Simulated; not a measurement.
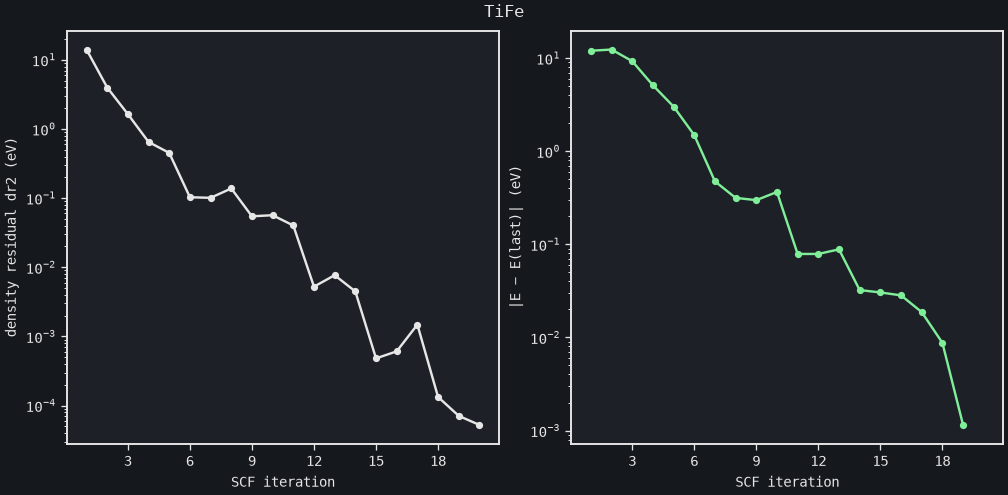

The plot shows the SCF iterations of a calculation: density residual dr2, distance of the Harris–Foulkes energy from its last value. dr2 is the charge part; the magnetisation has a residual of its own.

Program: an electronic-structure code.

```
crystal:
  lattice:
    - [-5.876639257, 0.0, 2.9384381362]
    - [0.0, 5.876639257, -2.9384381362]
    - [0.0, -5.876639257, -2.9384381362]
  atoms:
    - { symbol: Ti, position: [0.25, 0.75, 0.0] }
    - { symbol: Ti, position: [0.25, 0.5, 0.25] }
    - { symbol: Ti, position: [0.25, 0.0, 0.75] }
    - { symbol: Ti, position: [0.25, 0.25, 0.5] }
    - { symbol: Ti, position: [0.75, 0.0, 0.25] }
    - { symbol: Ti, position: [0.75, 0.25, 0.0] }
    - { symbol: Ti, position: [0.75, 0.75, 0.5] }
    - { symbol: Ti, position: [0.75, 0.5, 0.75] }
    - { symbol: Fe, position: [0.5, 0.25, 0.25], spin: 4.0 }
    - { symbol: Fe, position: [0.5, 0.0, 0.5], spin: 4.0 }
    - { symbol: Fe, position: [0.5, 0.5, 0.0], spin: 4.0 }
    - { symbol: Fe, position: [0.5, 0.75, 0.75], spin: 4.0 }
    - { symbol: Fe, position: [1.0, 0.5, 0.5], spin: 4.0 }
    - { symbol: Fe, position: [1.0, 0.75, 0.25], spin: 4.0 }
    - { symbol: Fe, position: [1.0, 0.25, 0.75], spin: 4.0 }
    - { symbol: Fe, position: [1.0, 0.0, 0.0], spin: 4.0 }
basis:
  ecutwfc: 500
kpoints:
  mp_grid: { grid: [8, 8, 8] }
hamiltonian:
  xc: r2scan
scf:
  occupations: { method: gaussian, width: 0.1 }
output:
  forces: true
  stress: true
  eigenvalues: true
  populations: true
magnetization:
  spin_polarized: true
relax:
  adjacent_minimum: "off"
  f_tol: 0.015
  max_steps: 60
  cell: { stress_tol: 0.15 }
```

Launched with:
```bash
dft run input.yaml --threads 2 --pin off --max-ram 5120MiB --backend cpu --events-out ev --progress --plain --runs-dir out
```

### Did the calculation converge?

It was still iterating, at step 20, when the time limit ended it. The residual is still falling at the last step (down to 5 × 10⁻⁵).

### Read the residual at the first and at the last step drawn.

It starts near 10 and ends near 5 × 10⁻⁵ eV.

Run time: the r2SCAN cell relaxation behind this (16 atoms in its input) was stopped at its time limit after 16 min of wall time on 2 threads of Arm Neoverse N1, with a peak memory of 3.4 GiB. The host was shared, so the time is rough. The program was a development build.
